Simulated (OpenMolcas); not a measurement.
## Multiconfigurational calculation, with input and output: Cr³⁺

- system: Cr³⁺, among 6 point charges of −1.5 e at 1.88 Å, tetragonal octahedron (D4h), axial distortion 0.92, whose field is part of the energies.
- method: state-averaged CASSCF, active space 3 electrons in the shell 3d, basis ANO-RCC-VDZP, DKH2 scalar Hamiltonian, spin-orbit coupling by RASSI with atomic mean-field integrals (OpenMolcas)

## Input
```
&GATEWAY
Coord
1

Cr 0.0 0.0 0.0
Basis=ANO-RCC-VDZP
Group=XYZ
NoMove
AngMom=0.0 0.0 0.0
AMFI
XField
3 Angstrom 0
1.880000 0.000000 0.000000 -1.500000
0.000000 1.880000 0.000000 -1.500000
0.000000 0.000000 1.729600 -1.500000
&SEWARD
&RASSCF
FileOrb=start.orb
Symmetry=1
Spin=4
nActEl=3 0 0
Inactive=3 6
Ras2=5 0
CIRoot=10 10 1
SDav=10
CIMx=300
Iter=120 100
PrWF=0.3
OrbListing=Nothing
MaxOrb=0
>>> COPY $Project.JobIph JOB001
&RASSCF
FileOrb=start.orb
Symmetry=1
Spin=2
nActEl=3 0 0
Inactive=3 6
Ras2=5 0
CIRoot=40 40 1
SDav=40
CIMx=300
Iter=120 100
PrWF=0.3
OrbListing=Nothing
MaxOrb=0
>>> COPY $Project.JobIph JOB002
&RASSI
NrOfJobIphs=2 10 40
1 2 3 4 5 6 7 8 9 10
1 2 3 4 5 6 7 8 9 10 11 12 13 14 15 16 17 18 19 20 21 22 23 24 25 26 27
28 29 30 31 32 33 34 35 36 37 38 39 40
IphNames
JOB001
JOB002
EJob
SpinOrbit
DIPRint=1.0
SOCoupling=1000.0
Subsets=2
Property=9
'ANGMOM' 1 'ANGMOM' 2 'ANGMOM' 3 'MLTPL  1' 1 'MLTPL  1' 2 'MLTPL  1' 3
'AMFI' 1 'AMFI' 2 'AMFI' 3
SOProperty=3
'ANGMOM' 1 'ANGMOM' 2 'ANGMOM' 3
```

The file start.orb holds starting orbitals from an earlier step. A driver script formed the levels outside the program, from RASSI's spin-orbit matrix and the active-space energies, averaged over the components of each term or state.

Hardware: 1 CPU thread, shared host.

## The program's output (extracts)
```
--- SEWARD ---
Basis set label: CR.ANO-RCC...5S4P2D1F.

      Electronic valence basis set:
      ------------------
      Associated Effective Charge  24.000000 au
      Associated Actual Charge     24.000000 au
      Nuclear Model: Point charge

      Shell  nPrim  nBasis  Cartesian Spherical Contaminant
         s      21       5        X
         p      15       4        X
         d      10       2                 X
         f       6       1                 X
                  Relativistic Douglas-Kroll-Hess integrals:
                    - DKH order of Hamiltonian: 2
                    - DKH order of Properties : 0
                  Atomic mean-field integrals
--- RASSCF ---
Wave function specifications:
      -----------------------------

      Number of closed shell electrons          18
      Number of electrons in active shells       3
      Max number of holes in RAS1 space          0
      Max nr of electrons in RAS3 space          0
      Number of inactive orbitals                9
      Number of active orbitals                  5
      Number of secondary orbitals              20
      Spin quantum number                      1.5
      State symmetry                             1
Orbital specifications:
      -----------------------

      Symmetry species                           1   2
                                                ag  au
      Frozen orbitals                            0   0
      Inactive orbitals                          3   6
      Active orbitals                            5   0
      RAS1 orbitals                              0   0
      RAS2 orbitals                              5   0
      RAS3 orbitals                              0   0
      Secondary orbitals                         7  13
      Deleted orbitals                           0   0
      Number of basis functions                 15  19
      Number of CSFs                            10
      Number of root(s) required                10
      Iter CI   SX   CI       RASSCF       Energy    max ROT     max BLB   max BLB  Level Ln srch  Step   QN
          iter iter root      energy       change     param      element    value   shift minimum  type update
 Nr of preliminary CI iterations:   1
      Total energies have been shifted. Add                -1000.00 au
        1   1    7    0   -55.32762515    0.00E+00  -2.22E-01*   6  12 2 -3.92E-01*  0.18   0.00    SX    NO
        2   1    7    0   -55.54598103   -2.18E-01*  3.86E-02    4  10 2  1.94E-01*  0.46   0.00    SX    NO
        3   1    7    0   -55.56178339   -1.58E-02* -1.72E-02    6  12 2 -2.78E-02*  0.37   0.00    SX    NO
        4   1    6    0   -55.56292575   -1.14E-03*  3.64E-03    4  10 2  1.54E-02*  0.40   0.00    SX    NO
        5   1    6    0   -55.56303545   -1.10E-04*  1.14E-03    6  12 2 -3.23E-03*  0.39   0.78    QN   YES
        6   1    5    0   -55.56304644   -1.10E-05* -1.25E-04    3  10 1  2.13E-04*  0.39   1.04    QN   YES
        7   1    4    0   -55.56304655   -1.14E-07*  4.50E-05    4  10 2  7.13E-05   0.39   1.25    QN   YES
        8   1    3    0   -55.56304656   -6.19E-09   5.18E-06    5   8 2 -3.24E-06   0.39   1.02    QN   YES
      Convergence after  8 iterations
        9   1    3    0   -55.56304656   -3.93E-11   5.18E-06    6  12 2 -1.34E-06   0.39   1.02    QN   YES
      Natural orbitals and occupation numbers for root  1
      sym 1:   0.000000   1.000000   1.000000   1.000000  -0.000000
      Natural orbitals and occupation numbers for root  2
      sym 1:  -0.000000   1.000000  -0.000000   1.000000   1.000000
      Natural orbitals and occupation numbers for root  3
      sym 1:   1.000000   0.219502   0.780498   0.219502   0.780498
::    RASSCF root number  1 Total energy:  -1055.61740575
::    RASSCF root number  2 Total energy:  -1055.59449729
::    RASSCF root number  3 Total energy:  -1055.59215883
::    RASSCF root number  4 Total energy:  -1055.59215883
::    RASSCF root number  5 Total energy:  -1055.57296081
::    RASSCF root number  6 Total energy:  -1055.57225427
::    RASSCF root number  7 Total energy:  -1055.57225427
::    RASSCF root number  8 Total energy:  -1055.50929591
::    RASSCF root number  9 Total energy:  -1055.50929591
::    RASSCF root number 10 Total energy:  -1055.49818367
--- RASSCF ---
Wave function specifications:
      -----------------------------

      Number of closed shell electrons          18
      Number of electrons in active shells       3
      Max number of holes in RAS1 space          0
      Max nr of electrons in RAS3 space          0
      Number of inactive orbitals                9
      Number of active orbitals                  5
      Number of secondary orbitals              20
      Spin quantum number                      0.5
      State symmetry                             1
Orbital specifications:
      -----------------------

      Symmetry species                           1   2
                                                ag  au
      Frozen orbitals                            0   0
      Inactive orbitals                          3   6
      Active orbitals                            5   0
      RAS1 orbitals                              0   0
      RAS2 orbitals                              5   0
      RAS3 orbitals                              0   0
      Secondary orbitals                         7  13
      Deleted orbitals                           0   0
      Number of basis functions                 15  19
      Number of CSFs                            40
      Number of root(s) required                40
      Iter CI   SX   CI       RASSCF       Energy    max ROT     max BLB   max BLB  Level Ln srch  Step   QN
          iter iter root      energy       change     param      element    value   shift minimum  type update
 Nr of preliminary CI iterations:   1
      Total energies have been shifted. Add                -1000.00 au
        1   1    5    0   -55.44834196    0.00E+00   1.48E-02    8  15 1 -1.25E-02*  0.38   0.00    SX    NO
        2   1    6    0   -55.44939558   -1.05E-03*  1.40E-03    5  10 2 -1.37E-02*  0.36   0.00    SX    NO
        3   1    5    0   -55.44947951   -8.39E-05* -1.33E-03    1  11 2 -1.42E-03*  0.36   0.00    SX    NO
        4   1    5    0   -55.44948693   -7.42E-06* -1.45E-04    6  12 2 -1.22E-03*  0.36   0.00    SX    NO
        5   1    5    0   -55.44948762   -6.95E-07*  9.92E-05    5  10 2  1.89E-04*  0.36   0.83    QN   YES
        6   1    4    0   -55.44948770   -7.45E-08*  2.12E-05    6   9 2  1.84E-05   0.36   1.12    QN   YES
        7   1    3    0   -55.44948770   -1.98E-09   5.70E-06    6   9 2  3.57E-06   0.36   1.08    QN   YES
      Convergence after  7 iterations
        8   1    3    0   -55.44948770   -4.27E-11   5.70E-06    4  10 1 -5.63E-07   0.36   1.08    QN   YES
      Natural orbitals and occupation numbers for root  1
      sym 1:   0.047077   1.026836   0.912429   0.912429   0.101228
      Natural orbitals and occupation numbers for root  2
      sym 1:   0.075540   0.913956   0.963361   0.963361   0.083782
      Natural orbitals and occupation numbers for root  3
      sym 1:   0.123872   0.046036   1.301522   0.941256   0.587314
::    RASSCF root number  1 Total energy:  -1055.52935628
::    RASSCF root number  2 Total energy:  -1055.52782257
::    RASSCF root number  3 Total energy:  -1055.52544625
::    RASSCF root number  4 Total energy:  -1055.52544625
::    RASSCF root number  5 Total energy:  -1055.52514661
::    RASSCF root number  6 Total energy:  -1055.51379384
::    RASSCF root number  7 Total energy:  -1055.50818319
::    RASSCF root number  8 Total energy:  -1055.50747874
::    RASSCF root number  9 Total energy:  -1055.50747874
::    RASSCF root number 10 Total energy:  -1055.50137537
::    RASSCF root number 11 Total energy:  -1055.50137537
::    RASSCF root number 12 Total energy:  -1055.49384386
::    RASSCF root number 13 Total energy:  -1055.49312418
::    RASSCF root number 14 Total energy:  -1055.48779260
::    RASSCF root number 15 Total energy:  -1055.48779260
::    RASSCF root number 16 Total energy:  -1055.48714129
::    RASSCF root number 17 Total energy:  -1055.48229353
::    RASSCF root number 18 Total energy:  -1055.47772897
::    RASSCF root number 19 Total energy:  -1055.47772897
::    RASSCF root number 20 Total energy:  -1055.47257887
::    RASSCF root number 21 Total energy:  -1055.46768797
::    RASSCF root number 22 Total energy:  -1055.46695096
::    RASSCF root number 23 Total energy:  -1055.46695096
::    RASSCF root number 24 Total energy:  -1055.45822217
::    RASSCF root number 25 Total energy:  -1055.45822217
::    RASSCF root number 26 Total energy:  -1055.45131636
::    RASSCF root number 27 Total energy:  -1055.44813887
::    RASSCF root number 28 Total energy:  -1055.43732227
::    RASSCF root number 29 Total energy:  -1055.40861834
::    RASSCF root number 30 Total energy:  -1055.40838811
--- RASSI ---
SPIN-FREE ENERGIES:
  (Shifted by EMIN (a.u.) =      -1055.6174057535)

 SF State       Relative EMIN(au)   Rel lowest level(eV)    D:o, cm**(-1)      L_eff

     1             0.0000000000        0.0000000000              0.0000         3.0
     2             0.0229084613        0.6233709887           5027.8261         3.0
     3             0.0252469225        0.6870037595           5541.0590         3.0
     4             0.0252469225        0.6870037595           5541.0590         3.0
     5             0.0444449398        1.2094084229           9754.5368         3.0
     6             0.0451514816        1.2286344046           9909.6048         2.9
     7             0.0451514816        1.2286344046           9909.6048         2.9
    11             0.0880494685        2.3959480972          19324.6246         4.0
    12             0.0895831856        2.4376826636          19661.2366         4.0
    13             0.0919595006        2.5023454885          20182.7775         4.1
    14             0.0919595006        2.5023454885          20182.7775         4.1
    15             0.0922591435        2.5104991893          20248.5415         4.1
    16             0.1036119163        2.8194238745          22740.1871         4.0
     8             0.1081098412        2.9418186446          23727.3675         1.2
     9             0.1081098412        2.9418186446          23727.3675         1.2
    17             0.1092225668        2.9720974517          23971.5826         3.7
    18             0.1099270138        2.9912664326          24126.1908         3.8
    19             0.1099270138        2.9912664326          24126.1908         3.8
    20             0.1160303792        3.1573474637          25465.7247         4.5
    21             0.1160303792        3.1573474637          25465.7247         4.5
    10             0.1192220799        3.2441980639          26166.2220         1.0
    22             0.1235618911        3.3622903432          27118.7005         3.3
    23             0.1242815724        3.3818738698          27276.6523         4.4
    24             0.1296131534        3.5269535811          28446.7991         4.2
    25             0.1296131534        3.5269535811          28446.7991         4.2
    26             0.1302644656        3.5446766878          28589.7456         3.9
    27             0.1351122233        3.6765908953          29653.7054         3.8
    28             0.1396767795        3.8007987953          30655.5097         3.0
    29             0.1396767795        3.8007987953          30655.5097         3.0
    30             0.1448268876        3.9409403765          31785.8278         4.9
    31             0.1497177809        4.0740283648          32859.2548         3.9
    32             0.1504547960        4.0940835674          33021.0109         4.3
    33             0.1504547960        4.0940835674          33021.0109         4.3
    34             0.1591835846        4.3316060042          34936.7585         3.8
    35             0.1591835846        4.3316060042          34936.7585         3.8
    36             0.1660893946        4.5195226670          36452.4086         3.3
    37             0.1692668815        4.6059864920          37149.7864         3.6
    38             0.1800834844        4.9003212518          39523.7564         3.7
    39             0.2087874101        5.6813948605          45823.5399         3.0
    40             0.2090176395        5.6876597214          45874.0694         3.0
Eigenvalues of complex Hamiltonian:
   -----------------------------------
  (Shifted by EMIN (a.u.) =      -1055.6174057535)

 SO State       Relative EMIN(au)   Rel lowest level(eV)    D:o, cm**(-1)     J-value

     1            -0.0001655194        0.0000000000              0.0000         2.5
     2            -0.0001655194        0.0000000000              0.0000         2.5
     3            -0.0001571092        0.0002288535              1.8458         2.8
     4            -0.0001571092        0.0002288535              1.8458         2.8
     5             0.0225953448        0.6193546654           4995.4323         2.6
     6             0.0225953448        0.6193546654           4995.4323         2.6
     7             0.0228201044        0.6254706876           5044.7613         2.5
     8             0.0228201044        0.6254706876           5044.7613         2.5
     9             0.0248538833        0.6808126296           5491.1242         2.7
    10             0.0248538833        0.6808126296           5491.1242         2.7
    11             0.0252001220        0.6902342651           5567.1148         3.2
    12             0.0252001220        0.6902342651           5567.1148         3.2
    13             0.0253384477        0.6939982995           5597.4738         3.2
    14             0.0253384477        0.6939982995           5597.4738         3.2
    15             0.0254628643        0.6973838478           5624.7801         3.0
    16             0.0254628643        0.6973838478           5624.7801         3.0
    17             0.0437226118        1.1942568888           9632.3314         2.1
    18             0.0437226118        1.1942568888           9632.3314         2.1
    19             0.0440199596        1.2023481354           9697.5917         2.6
    20             0.0440199596        1.2023481354           9697.5917         2.6
    21             0.0442300566        1.2080651646           9743.7027         3.1
    22             0.0442300566        1.2080651646           9743.7027         3.1
    23             0.0451412281        1.2328594052           9943.6817         3.2
    24             0.0451412281        1.2328594052           9943.6817         3.2
    25             0.0458571387        1.2523403262          10100.8059         2.7
    26             0.0458571387        1.2523403262          10100.8059         2.7
    27             0.0467226183        1.2758912247          10290.7567         2.3
    28             0.0467226183        1.2758912247          10290.7567         2.3
    29             0.0878684374        2.3955260010          19321.2202         3.4
    30             0.0878684374        2.3955260010          19321.2202         3.4
    31             0.0893564174        2.4360160000          19647.7941         2.5
    32             0.0893564174        2.4360160000          19647.7941         2.5
    33             0.0915664065        2.4961528653          20132.8306         3.2
    34             0.0915664065        2.4961528653          20132.8306         3.2
    35             0.0920069585        2.5081408982          20229.5206         3.7
    36             0.0920069585        2.5081408982          20229.5206         3.7
    37             0.0926082421        2.5245026578          20361.4871         2.4
    38             0.0926082421        2.5245026578          20361.4871         2.4
    39             0.1037575248        2.8278900948          22808.4718         3.5
    40             0.1037575248        2.8278900948          22808.4718         3.5
    41             0.1072868075        2.9239267690          23583.0598         1.3
Weights of the five most important spin-orbit-free states for each spin-orbit state.

 SO State  Total energy (au)           Spin-free states, spin, and weights
 -------------------------------------------------------------------------------------------------------
    1        -0.000166       1 1.5  0.9942    2 1.5  0.0035    3 1.5  0.0010    4 1.5  0.0010   19 0.5  0.0001
    2        -0.000166       1 1.5  0.9942    2 1.5  0.0035    3 1.5  0.0010    4 1.5  0.0010   18 0.5  0.0001
    3        -0.000157       1 1.5  0.9949    4 1.5  0.0021    3 1.5  0.0021    2 1.5  0.0004   17 0.5  0.0002
    4        -0.000157       1 1.5  0.9949    4 1.5  0.0021    3 1.5  0.0021    2 1.5  0.0004   17 0.5  0.0002
    5         0.022595       2 1.5  0.9347    3 1.5  0.0303    4 1.5  0.0303    7 1.5  0.0017    6 1.5  0.0017
    6         0.022595       2 1.5  0.9347    3 1.5  0.0303    4 1.5  0.0303    7 1.5  0.0017    6 1.5  0.0017
    7         0.022820       2 1.5  0.9551    4 1.5  0.0189    3 1.5  0.0189    1 1.5  0.0045    6 1.5  0.0010
    8         0.022820       2 1.5  0.9551    4 1.5  0.0189    3 1.5  0.0189    1 1.5  0.0045    6 1.5  0.0010
    9         0.024854       4 1.5  0.4924    3 1.5  0.4924    5 1.5  0.0068    2 1.5  0.0054    7 1.5  0.0011
   10         0.024854       3 1.5  0.4924    4 1.5  0.4924    5 1.5  0.0068    2 1.5  0.0054    7 1.5  0.0011
   11         0.025200       4 1.5  0.4812    3 1.5  0.4812    2 1.5  0.0338    5 1.5  0.0022    1 1.5  0.0009
   12         0.025200       4 1.5  0.4812    3 1.5  0.4812    2 1.5  0.0338    5 1.5  0.0022    1 1.5  0.0009
```

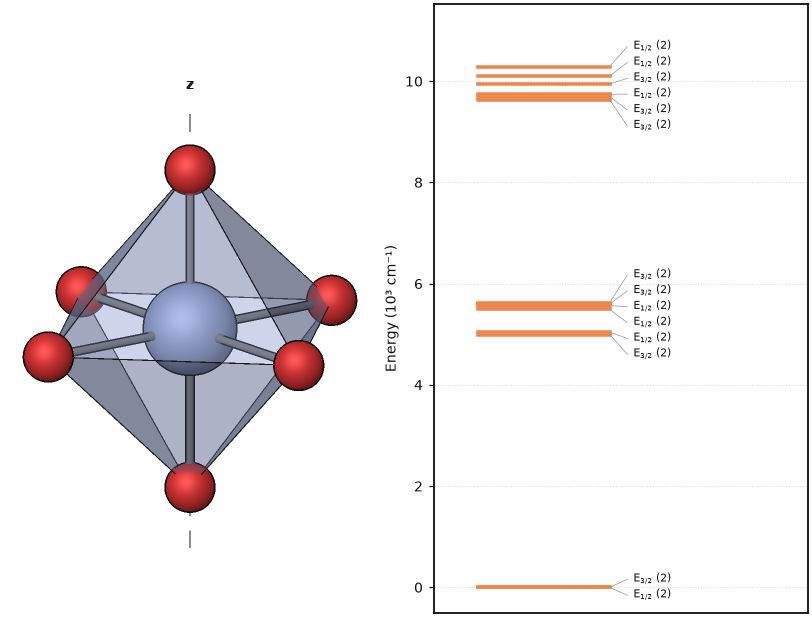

Figure 1. Cr³⁺ (3d³) among 6 point charges of −1.5 e at 1.88 Å, arranged as: tetragonal octahedron (D4h), axial distortion 0.92, with its levels. Labels give the representation in O, Td, D4 or D3 as the site allows (double group for half-integer spin) where it could be assigned and, in brackets, the degeneracy; spin-free states, where drawn, share the zero of the spin-orbit levels. The ground level is E₁/₂, a Kramers doublet, 100 % from states of spin multiplicity 4. Its principal g values are 0.00, 0.00 and 5.52, easy-axis. The next level lies at 1.8 cm⁻¹ (E₃/₂).

## Key numbers

| quantity | value |
| --- | --- |
| outcome | converged |
| energy of the lowest spin-free term | −1055.61741 hartree |
| energy of the lowest spin-orbit level | −1055.61757 hartree |
| largest spread among components of a term | 0.0 cm⁻¹ |
| wall time | 6.3 s |

## Notes

Without dynamic correlation the splittings between terms come out too large, often by 20 to 50 %. Caveats: point charges lack covalency, field too small at true ligand charges.
